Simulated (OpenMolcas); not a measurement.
# Run report: Co²⁺, multiconfigurational calculation

System: Co²⁺, among 6 point charges of −1.1 e at 2.1 Å, octahedron (Oh), whose field is part of the energies.
Method: state-averaged SS-CASPT2, IPEA shift 0.25, imaginary shift 0.1 hartree, closed shells 3s 3p correlated, active space 7 electrons in the shell 3d, basis ANO-RCC-VTZP, DKH2 scalar Hamiltonian, spin-orbit coupling by RASSI with atomic mean-field integrals (OpenMolcas).

## Results in brief

- outcome: converged; degenerate states are split by up to 327 cm⁻¹
- energy of the lowest spin-free term: −1394.84053 hartree
- energy of the lowest spin-orbit level: −1394.84400 hartree
- CASPT2 correlation energy: −0.4970 hartree
- largest spread among components of a term: 326.9 cm⁻¹
- lowest reference weight: 0.928
- hardware: 1 thread of Arm Neoverse N1, 24 GiB of memory available, shared host
- wall time: 11 s

## Remarks

The components of ⁴T2, which symmetry makes degenerate, are split by 327 cm⁻¹ in CASPT2, and those of 8 more by over 50 cm⁻¹. This is an artefact; the levels of such states rest on averages and are uncertain by about as much. To bear in mind: point charges lack covalency, field too small at true ligand charges; small active space favours high spin, ground spin may be wrong.

## Input
```
&GATEWAY
Coord
1

Co 0.0 0.0 0.0
Basis=ANO-RCC-VTZP
Group=XYZ
NoMove
AngMom=0.0 0.0 0.0
AMFI
XField
3 Angstrom 0
2.100000 0.000000 0.000000 -1.100000
0.000000 2.100000 0.000000 -1.100000
0.000000 0.000000 2.100000 -1.100000
&SEWARD
&RASSCF
FileOrb=start.orb
Symmetry=1
Spin=4
nActEl=7 0 0
Inactive=3 6
Ras2=5 0
CIRoot=10 10 1
SDav=10
CIMx=300
Iter=120 100
PrWF=0.3
OrbListing=Nothing
MaxOrb=0
>>> COPY $Project.JobIph JOB001
&RASSCF
FileOrb=start.orb
Symmetry=1
Spin=2
nActEl=7 0 0
Inactive=3 6
Ras2=5 0
CIRoot=40 40 1
SDav=40
CIMx=300
Iter=120 100
PrWF=0.3
OrbListing=Nothing
MaxOrb=0
>>> COPY $Project.JobIph JOB002
&RASSI
NrOfJobIphs=2 10 40
1 2 3 4 5 6 7 8 9 10
1 2 3 4 5 6 7 8 9 10 11 12 13 14 15 16 17 18 19 20 21 22 23 24 25 26 27
28 29 30 31 32 33 34 35 36 37 38 39 40
IphNames
JOB001
JOB002
EJob
SpinOrbit
DIPRint=1.0
SOCoupling=1000.0
Subsets=2
Property=9
'ANGMOM' 1 'ANGMOM' 2 'ANGMOM' 3 'MLTPL  1' 1 'MLTPL  1' 2 'MLTPL  1' 3
'AMFI' 1 'AMFI' 2 'AMFI' 3
SOProperty=3
'ANGMOM' 1 'ANGMOM' 2 'ANGMOM' 3
>>> COPY JOB001 $Project.JobIph
&CASPT2
Multistate=10 1 2 3 4 5 6 7 8 9 10
NoMult
Frozen=2 3
IPEA=0.25
Imaginary=0.1
MaxIter=60
WThr=0.0 0.3 0.05
PrWF=0.5
NoMix
>>> COPY JOB002 $Project.JobIph
&CASPT2
Multistate=40 1 2 3 4 5 6 7 8 9 10 11 12 13 14 15 16 17 18 19 20 21 22
23 24 25 26 27 28 29 30 31 32 33 34 35 36 37 38 39 40
NoMult
Frozen=2 3
IPEA=0.25
Imaginary=0.1
MaxIter=60
WThr=0.0 0.3 0.05
PrWF=0.5
NoMix
```

The file start.orb holds starting orbitals from an earlier step. A driver script formed the levels outside the program, from RASSI's spin-orbit matrix and the CASPT2 energies (for multi-state variants, the effective Hamiltonian), averaged over the components of each term or state. The log and the time are those of the CASPT2 step.

Command:
```bash
OMP_NUM_THREADS=1 MOLCAS_MEM=1689 MOLCAS_PROJECT=a pymolcas a.inp > a.log  # once for each step of the input, in one work folder
```

## The program's output (extracts)
```
--- CASPT2 ---
Orbital specifications:
      -----------------------

      Symmetry species                           1   2
                                                ag  au
      Frozen orbitals                            2   3
      Inactive orbitals                          1   3
      Active orbitals                            5   0
      Secondary orbitals                        22  23
      Deleted orbitals                           0   0
      Number of basis functions                 30  29
Type of calculation                        SS-CASPT2
      Fock operator                              state-specific
      IPEA shift                                 0.25
      Real shift                                 0.00
      Imaginary shift                            0.10
      The input orbitals will be transformed to quasi-canonical
Reference energy:       -1394.3435112409
      E2 (Non-variational):      -0.4969453324
      Shift correction:          -0.0001378807
      E2 (Variational):          -0.4970832130
      Total energy:           -1394.8405944539
      Residual norm:              0.0000002578
      Reference weight:           0.93559
      Contributions to the CASPT2 correlation energy
      Active & Virtual Only:         -0.1930730236
      One Inactive Excited:          -0.2200988645
      Two Inactive Excited:          -0.0837734443
Reference energy:       -1394.3435112409
      E2 (Non-variational):      -0.4966348453
      Shift correction:          -0.0001374933
      E2 (Variational):          -0.4967723386
      Total energy:           -1394.8402835795
      Residual norm:              0.0000002722
      Reference weight:           0.93571
      Contributions to the CASPT2 correlation energy
      Active & Virtual Only:         -0.1928650360
      One Inactive Excited:          -0.2200163145
      Two Inactive Excited:          -0.0837534948
::    CASPT2 Root  1     Total energy:  -1394.84059445
::    CASPT2 Root  2     Total energy:  -1394.84028358
::    CASPT2 Root  3     Total energy:  -1394.84071204
::    CASPT2 Root  4     Total energy:  -1394.83217248
::    CASPT2 Root  5     Total energy:  -1394.83366173
::    CASPT2 Root  6     Total energy:  -1394.83258236
::    CASPT2 Root  7     Total energy:  -1394.81582007
::    CASPT2 Root  8     Total energy:  -1394.76495722
::    CASPT2 Root  9     Total energy:  -1394.76542303
::    CASPT2 Root 10     Total energy:  -1394.76543855
--- CASPT2 ---
Orbital specifications:
      -----------------------

      Symmetry species                           1   2
                                                ag  au
      Frozen orbitals                            2   3
      Inactive orbitals                          1   3
      Active orbitals                            5   0
      Secondary orbitals                        22  23
      Deleted orbitals                           0   0
      Number of basis functions                 30  29
Type of calculation                        SS-CASPT2
      Fock operator                              state-specific
      IPEA shift                                 0.25
      Real shift                                 0.00
      Imaginary shift                            0.10
      The input orbitals will be transformed to quasi-canonical
Reference energy:       -1394.2573979371
      E2 (Non-variational):      -0.5061765059
      Shift correction:          -0.0001430378
      E2 (Variational):          -0.5063195437
      Total energy:           -1394.7637174807
      Residual norm:              0.0000009590
      Reference weight:           0.93415
      Contributions to the CASPT2 correlation energy
      Active & Virtual Only:         -0.1981335359
      One Inactive Excited:          -0.2229228634
      Two Inactive Excited:          -0.0851201067
Reference energy:       -1394.2573979370
      E2 (Non-variational):      -0.5063198626
      Shift correction:          -0.0001431856
      E2 (Variational):          -0.5064630482
      Total energy:           -1394.7638609853
      Residual norm:              0.0000009455
      Reference weight:           0.93412
      Contributions to the CASPT2 correlation energy
      Active & Virtual Only:         -0.1981529543
      One Inactive Excited:          -0.2230478638
      Two Inactive Excited:          -0.0851190444
::    CASPT2 Root  1     Total energy:  -1394.76371748
::    CASPT2 Root  2     Total energy:  -1394.76386099
::    CASPT2 Root  3     Total energy:  -1394.76299261
::    CASPT2 Root  4     Total energy:  -1394.76293593
::    CASPT2 Root  5     Total energy:  -1394.76295810
::    CASPT2 Root  6     Total energy:  -1394.76228148
::    CASPT2 Root  7     Total energy:  -1394.76228229
::    CASPT2 Root  8     Total energy:  -1394.76246145
::    CASPT2 Root  9     Total energy:  -1394.75951760
::    CASPT2 Root 10     Total energy:  -1394.74604694
::    CASPT2 Root 11     Total energy:  -1394.74605787
::    CASPT2 Root 12     Total energy:  -1394.74604741
::    CASPT2 Root 13     Total energy:  -1394.73548083
::    CASPT2 Root 14     Total energy:  -1394.73557396
::    CASPT2 Root 15     Total energy:  -1394.73573120
::    CASPT2 Root 16     Total energy:  -1394.73469336
::    CASPT2 Root 17     Total energy:  -1394.73460157
::    CASPT2 Root 18     Total energy:  -1394.73460025
::    CASPT2 Root 19     Total energy:  -1394.73165669
::    CASPT2 Root 20     Total energy:  -1394.73211824
::    CASPT2 Root 21     Total energy:  -1394.72692388
::    CASPT2 Root 22     Total energy:  -1394.72685689
::    CASPT2 Root 23     Total energy:  -1394.72692136
::    CASPT2 Root 24     Total energy:  -1394.72984271
::    CASPT2 Root 25     Total energy:  -1394.73031859
::    CASPT2 Root 26     Total energy:  -1394.72684755
::    CASPT2 Root 27     Total energy:  -1394.72682975
::    CASPT2 Root 28     Total energy:  -1394.72681293
::    CASPT2 Root 29     Total energy:  -1394.66861141
::    CASPT2 Root 30     Total energy:  -1394.66900249
```

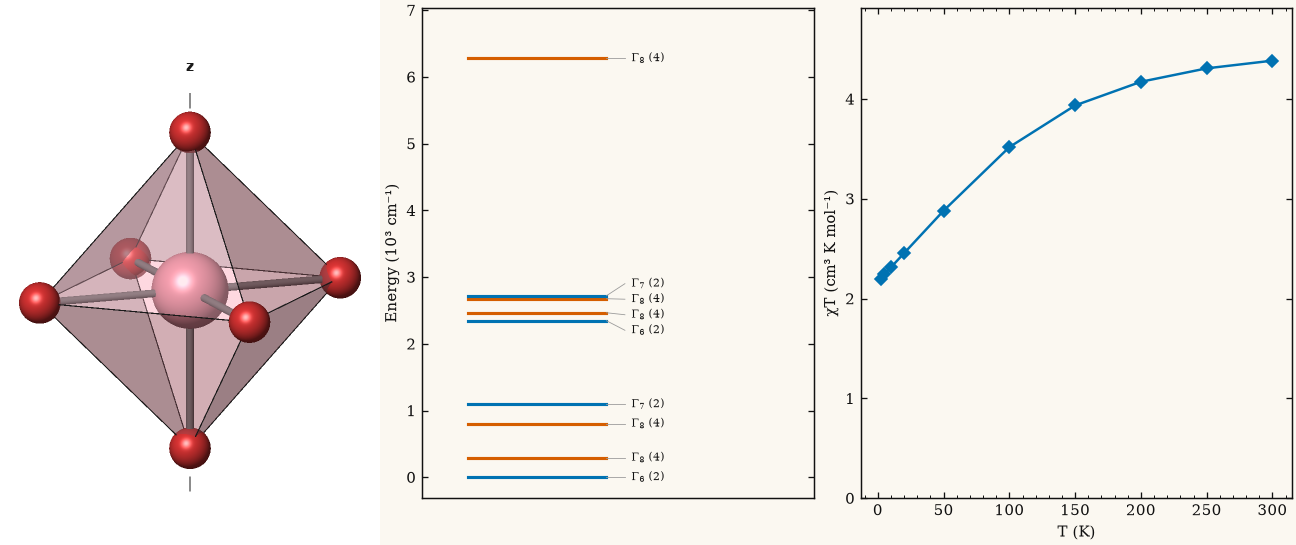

Co²⁺ (3d⁷) among 6 point charges of −1.1 e at 2.1 Å, arranged as: octahedron (Oh), with its levels and susceptibility. Labels give the representation in O, Td, D4 or D3 as the site allows (double group for half-integer spin) where it could be assigned and, in brackets, the degeneracy; spin-free states, where drawn, share the zero of the spin-orbit levels. Powder susceptibility by Van Vleck's formula. The ground level is Γ₆, a Kramers doublet, 100 % from states of spin multiplicity 4. Its principal g values are 4.81, 4.81 and 4.81, isotropic. The next level lies at 292 cm⁻¹ (Γ₈). χT is 2.20 cm³ K mol⁻¹ at 2 K and 4.38 at 300 K, an effective moment of 5.92 μB.
